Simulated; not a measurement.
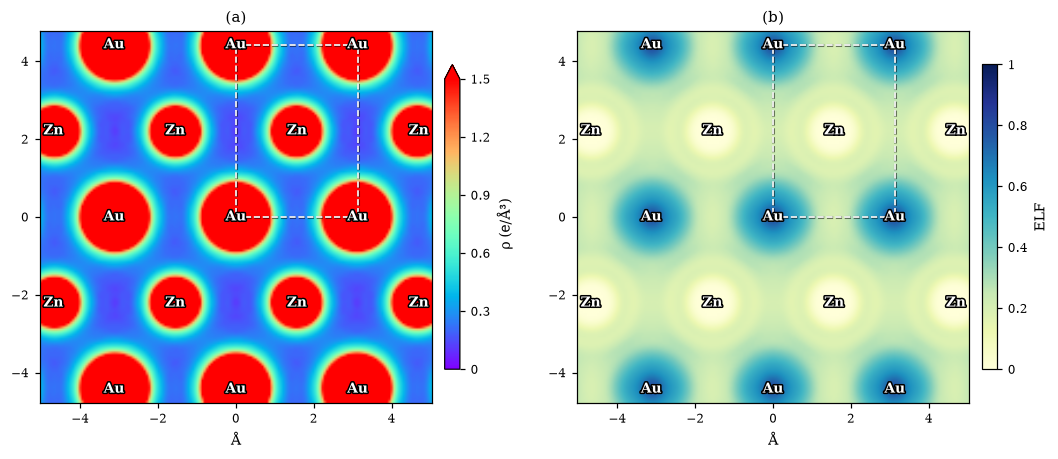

The picture shows: ZnAu (interface cell). (a) valence pseudo-density; (b) ELF on the (001) plane of the calculation cell.

The calculation used DFT PBEsol, scalar-relativistic, plane waves, PAW.

Core electrons are frozen (PAW), and the valence fields are smoothed inside the atomic spheres.

### What do the fields say about this system?

- Atoms in the plane: Au and Zn.
- Zn–Au (2.71 Å): the density is about 0.3 e/Å³ at the midpoint; the ELF is about 0.25 at the midpoint (no shared electron pair shows on this line).
- Au–Au (3.13 Å): the density is about 0.22 e/Å³ at the midpoint; the ELF is about 0.20 at the midpoint: no shared electron pair shows on this line.
- Between the atoms the lowest density in this plane is 0.12 e/Å³.
- The features right at Au lie inside the PAW spheres, where the map follows smoothed inner orbitals and isn't to be read closely.

Timing: the PBEsol single point behind this (16 atoms in its input) took 7.4 min of wall time on 2 threads of Arm Neoverse V1, with a peak memory of 4.6 GiB. The host was shared, so the time is rough. The program was a development build.
